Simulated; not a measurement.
# The substitutional impurity Pt_Si in Si3N4 (P6_3/m) at charge 0, part 2 of 2

How does the lattice of Si3N4 (P6_3/m) respond to Pt_Si at charge 0, and which states lie at the filling edge? The model is a cell of 126 host atoms with 1 Si taken out and 1 Pt put in.

Plane-wave PAW DFT, PBEsol; relaxation and single points of a defect supercell.

So far: Set-up; Relaxing the atoms, PBEsol.

### 3. Single point

Level of this step: plane-wave PAW DFT, PBEsol; single point of a neutral defect supercell on the structure relaxed with PBEsol; PAW set soft_1.

Defect states can disperse in a cell of this size, so the energy is taken again at a 2×2×2 shifted mesh, on the relaxed structure. This run also reports how far each state near the gap is spread.

The sampling is now a 2×2×2 shifted mesh.

File q0.point/input.yaml:

```yaml
crystal:
  checkpoint: "../q0.relax.run"
  host: checkpoint
basis:
  ecutwfc: 420
  xc_grid: 2
hamiltonian:
  xc: pbesol
  pseudopotentials: { kind: paw, paw: { folder: soft_1 }, xc_functional: pbe }
kpoints:
  mp_grid: { grid: [2, 2, 2], shift: [0.5, 0.5, 0.5] }
scf:
  occupations: { method: fermi_dirac, width: 0.01 }
  max_iter: 80
output:
  forces: true
  eigenvalues: true
  charged_corrections:
    epsilon: [4.29, 4.29, 4.37]
    static_epsilon: [8.29, 8.29, 8.25]
    defect_position: [0.352834, 0.473222, 0.583333]
  eigenstates: { localisation: true }
  populations: true
  band_densities: [{ bands: [v1, v1] }, { bands: [c1, c1] }]
  write_density: true
  write_potential: true
  volumetric_format: npy
checkpoint:
  read: "../q0.relax.run"
  write: "../q0.point.run"
  compress: false
  write_wavefunctions: false
  write_every: 100000
```

Started as:

```sh
$ dft run input.yaml --threads 4 --pin off --max-ram 15073MiB --backend cpu --events-out ev --progress --plain --runs-dir out
```

Numbers of over 12 decimals in the logs are rounded to 6 here.

Log:

```text
[...]
crystal.checkpoint: the structure is that of <dir>, a `relax` run, at its step 11: its result, under pbesol at a charge of 0 e; 126 atoms read, 0 with a starting moment; crystal.structure_sha256 for this input is
[...]
Crystal: 126 atoms, lattice volume = 1318.628 Å³
Basis set: ecut = 420 eV, 25805 PW (Γ), exchange–correlation on 180×180×120 points (8 copies of the dense FFT grid, shifted against one another)
Bands: 421, of which v1, the nominal top of the filled ones, is band 295 counted from 1 (294 counted from 0)
Symmetry: 1 space group operations
[...]
k-points: 4 of 8 (time reversal used)
[...]
Stability of the state it starts from, as read at its close in the unpolarized treatment: not read negative (Ritz values of 1 − χ₀K, real part plus size of imaginary part, from 1.1 to 1.3, by its mixing steps under no symmetry)
[...]
iter 1 solved again at ethr=1.26e-7 eV; its pass at ethr=3.10e-3 eV (dr2=7.43e-4 eV) is discarded
[...]
SCF iter   5: F=-72719.853931 eV  HF=-72719.853931 eV  |F-HF|=6.61e-9  |Δ(HF+E_count)|=   1.78e-9  Δρ=1.41e-6  dr2=3.38e-8  ethr=1.69e-11  ⟨swp⟩=13.8  Hψ=10840  notcnv=0
SCF 1 converged in 5 iterations: F = -72719.853931 eV  dr2 = 3.38e-8
[...]
SCF converged after 5 iterations
Free energy (F): -72719.853931 eV
[...]
Internal energy: -72719.853931 eV  (E = F + TS)
E sigma→0 (E₀):  -72719.853931 eV
Fermi energy:    9.240756 eV
[...]
--- Forces (eV/Å), atoms counted from 1 ---
  atom   1  Si    -0.00099909    -0.00215644     0.00073773
  atom   2  Si    -0.00049847    -0.00206258    -0.00528074
  [... 41 atoms left out ...]
  atom  44  Pt    -0.00597655    -0.01764372    -0.00499285
  [... 4 atoms left out ...]
  atom  49  Si    -0.00225818     0.00233360    -0.00930350
  [... 12 atoms left out ...]
  atom  62  N      0.01570478     0.00761483     0.00009466
  [... 4 atoms left out ...]
  atom  67  N      0.00432724     0.00751898     0.00013841
  [... 3 atoms left out ...]
  atom  71  N      0.00231660    -0.00274448     0.00722397
  [... 11 atoms left out ...]
  atom  83  N     -0.00171278    -0.00025409     0.00292090
  [... 2 atoms left out ...]
  atom  86  Si     0.00015375    -0.00054340     0.00209894
  [... 4 atoms left out ...]
  atom  91  Si    -0.00119397     0.00176593     0.00651179
  [... 21 atoms left out ...]
  atom 113  N      0.00797297     0.00053994    -0.00189588
  [... 13 atoms left out ...]
  max |Σ_I F_I| component: 3.66e-5 eV/Å
--- Band table (eV) ---
[...]
[... further k-points left out ...]
--- Löwdin populations: 126 sites ---
  site symbol       q [e]
     0     Si      2.6462
     1     Si      2.6904
  [... 41 atoms left out ...]
    43     Pt     16.8001
  [... 4 atoms left out ...]
    48     Si      2.6639
  [... 12 atoms left out ...]
    61      N      5.8207
  [... 4 atoms left out ...]
    66      N      5.8258
  [... 3 atoms left out ...]
    70      N      5.8415
  [... 11 atoms left out ...]
    82      N      5.8404
  [... 2 atoms left out ...]
    85     Si      2.6909
  [... 4 atoms left out ...]
    90     Si      2.6638
  [... 21 atoms left out ...]
   112      N      5.8431
  [... 13 atoms left out ...]
  spilling = 0.013838 (of n_electrons = 590.000000)
--- Band densities, each state counted as filled ---
  window                                       electrons  max residual (eV)  cut levels
  bands: [v1, v1]                               2.000000             2.9e-9           0
  bands: [c1, c1]                               2.000000             1.5e-4           0
```

Wall time 4.2 min (4 threads of Arm Neoverse V1, shared host); peak memory 9 GiB.

Under PBEsol at a 2×2×2 shifted mesh the largest force component on this structure is 0.02 eV/Å.

States next to the filling edge at the first k-point, on the run's own zero (eigenstates.tsv). The participation number counts the atoms that a state is spread over, of 126; bands count from 0.

```csv
spin,band,energy (eV),occupation,participation,largest share on,share
both,289,7.854,2.00,33.7,N67,0.12
both,290,7.941,2.00,36.7,N105,0.07
both,291,7.974,2.00,29.8,N71,0.09
both,292,8.029,2.00,49.5,N113,0.05
both,293,8.088,2.00,25.4,N71,0.10
both,294,8.873,2.00,6.3,Pt44,0.34
both,295,9.610,0.00,5.2,Pt44,0.36
both,296,10.256,0.00,4.8,Pt44,0.40
both,297,12.756,0.00,77.3,Si59,0.04
both,298,12.860,0.00,83.8,Si101,0.03
both,299,12.939,0.00,91.4,Si97,0.03
```

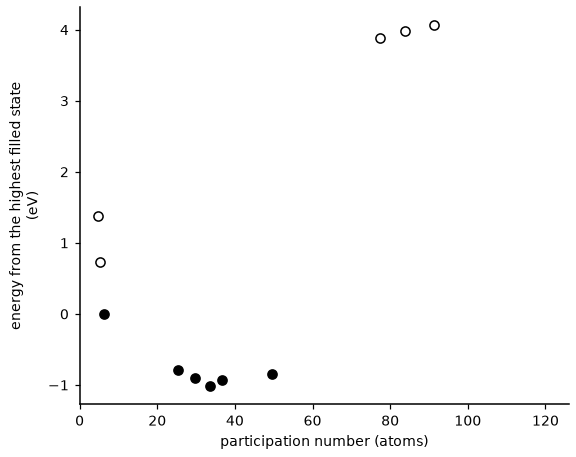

States next to the filling edge at the first k-point: energy against spread. Filled marks are occupied, open marks empty.

Under PBEsol at the first k-point of a 2×2×2 shifted mesh, the highest filled state is spread over 6 of 126 atoms, and the lowest empty one, 0.74 eV above it, is spread over 5 of 126 atoms.

Löwdin populations of the atoms near the centre, and their excess over far atoms of the same element, which can also hold differences between inequivalent host sites (the log counts sites from 0):

```csv
atom,distance from the centre (Å),electrons,excess
Pt44,0.42,16.800,-
N67,1.69,5.826,-0.078
N71,1.94,5.841,-0.063
N113,1.94,5.843,-0.061
N62,2.13,5.821,-0.084
N83,2.82,5.840,-0.064
Si86,2.90,2.691,0.047
Si2,2.90,2.690,0.046
```

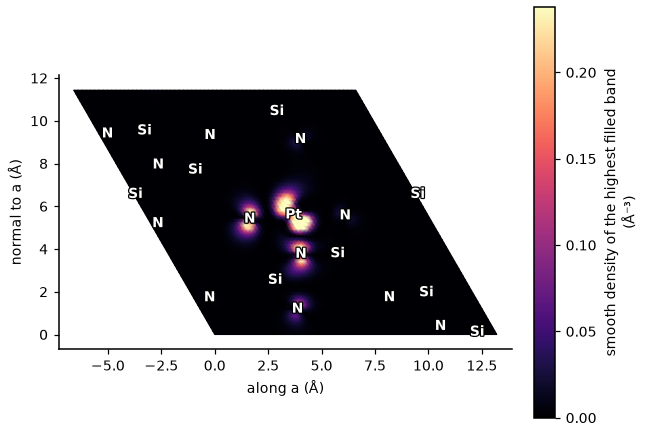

Smooth density of the highest filled band in the ab plane at fractional z = 0.583, through the centre, with atoms of Si and Pt and N within 0.45 Å of it.

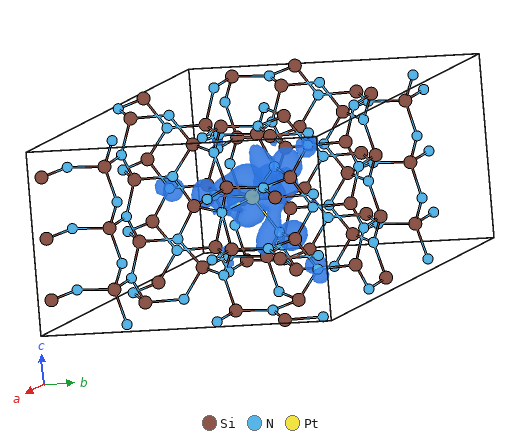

Surface of smooth density of the highest filled band = 0.018 Å⁻³, which holds about 70 % of the integral of its size.

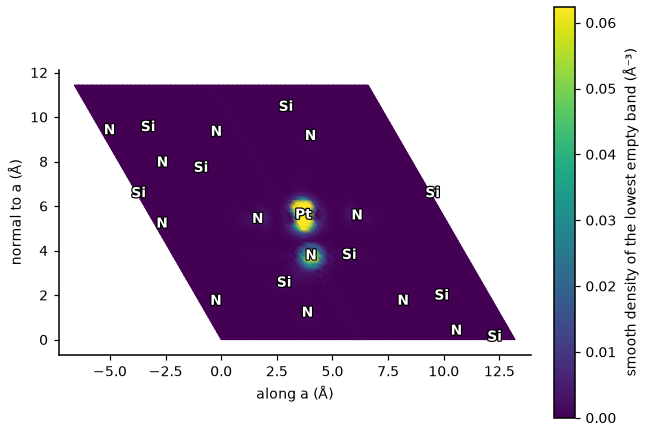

Smooth density of the lowest empty band in the ab plane at fractional z = 0.583, through the centre, with atoms of Si and Pt and N within 0.45 Å of it.

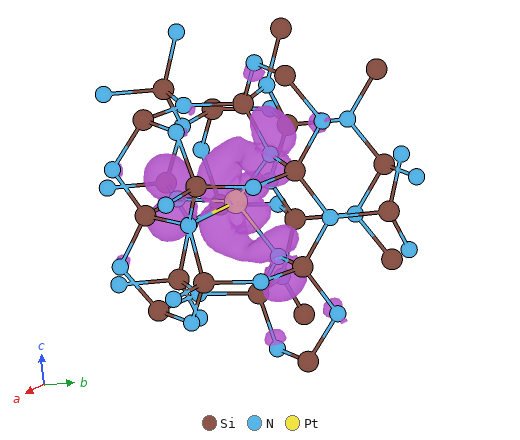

Surface of smooth density of the lowest empty band = 0.023 Å⁻³, which holds about 70 % of the integral of its size. Atoms within 5.5 Å of the centre are drawn.

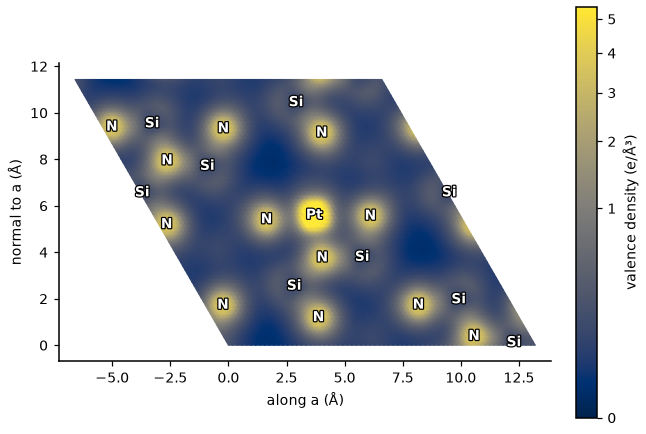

Valence density in the ab plane at fractional z = 0.583, through the centre, with atoms of Si and Pt and N within 0.45 Å of it. It is the smooth field of the valence electrons, not physical close to the nuclei. The colour scale is stretched toward low values.

### 4. What came out

| Item | Value |
| --- | --- |
| charge | 0 |
| total moment | none, the run has no spin polarisation |
| energy gained in the first finished relaxation of this state as set up | 9.12 eV, from the randomly displaced start |
| largest displacement from the ideal sites | 0.42 Å |
| neighbours of Pt44 | N 1.87, N 2.02, N 2.02, N 2.06, N 2.42, Si 2.74 Å |
| move of Pt44 off its site | 0.42 Å |
| highest filled state at the first k-point | spread over 6 of 126 atoms |
| lowest empty state at the first k-point | 0.74 eV above it, spread over 5 of 126 atoms |

In words: At charge 0 the cell relaxes by 9.12 eV from its start (a figure that depends in part on that start) in its first finished relaxation; after the last one (PBEsol) atoms stand up to 0.42 Å from the ideal sites; at the first k-point the highest filled state is spread over 6 of 126 atoms and the lowest empty one lies 0.74 eV above it. place-levels (PBEsol) holds charge 0 at 0 μB (lowest) and 2 μB (0.27 eV over the lowest), and puts (+1/0) at 0.31 eV and (0/−1) at 1.51 eV above the valence top, with a gap of 4.19 eV. The energy fell by 9.116 eV from the randomly displaced start; against the sites as typed, Pt44 ends farthest off, by 0.42 Å, once the mean shift is taken out. What this leaves open: the images are only 8.7 Å apart; PBEsol makes the gap too small and tends to spread out bound carriers; spin–orbit coupling, which can matter with heavy atoms, is left out.

[Logs are printed without paths, hosts, clocks, repeated set-up lines and the standing remarks that a program may print on its own settings, such as how far it seeks lower states.]

[Hosts, paths, dates, database ids (printed as entryN), source tags and the programs' standing remarks are cut or masked in the printed files.]

[A defect's name tells the site on which it was built; relaxed atoms can leave that site.]

[For some hosts the program warned that the k-mesh of the response run may be too coarse for force constants and the static dielectric constant; such warnings are not shown here.]
